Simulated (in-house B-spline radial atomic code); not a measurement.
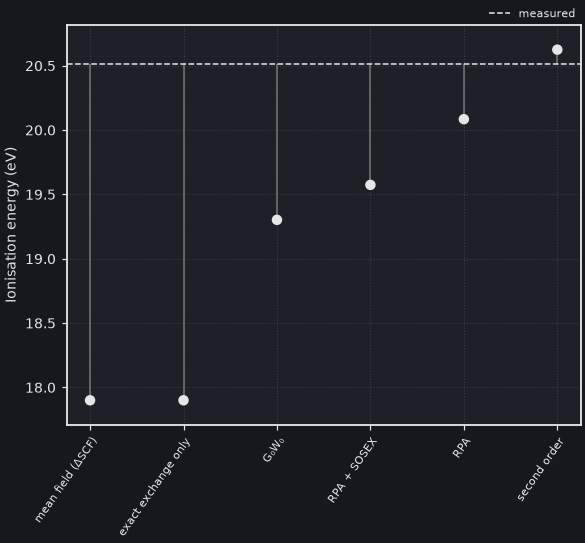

The ionisation energy of an atom or ion with the configuration [Ar] 3d¹⁰ 4s² by several methods. All-electron spherical atom, scalar X2C, Slater potential start, no spin-orbit coupling, Breit or QED terms; computed with a B-spline radial code. Differences of total energies, each species on its own start, beside the G₀W₀ level.

Q: Which atom or ion is it?

A: Ga⁺. The values run from 17.90 eV (mean field (ΔSCF) and exact exchange only) to 20.62 eV (second order). The measured value is 20.52 eV; nearest to it come second order (+0.11) and RPA (−0.43), furthest exact exchange only (−2.61 eV).

Time and hardware: the run behind this took 6.4 s of wall time on one thread of AMD EPYC 9R45 (Zen 5). The host was shared, so the time is rough.
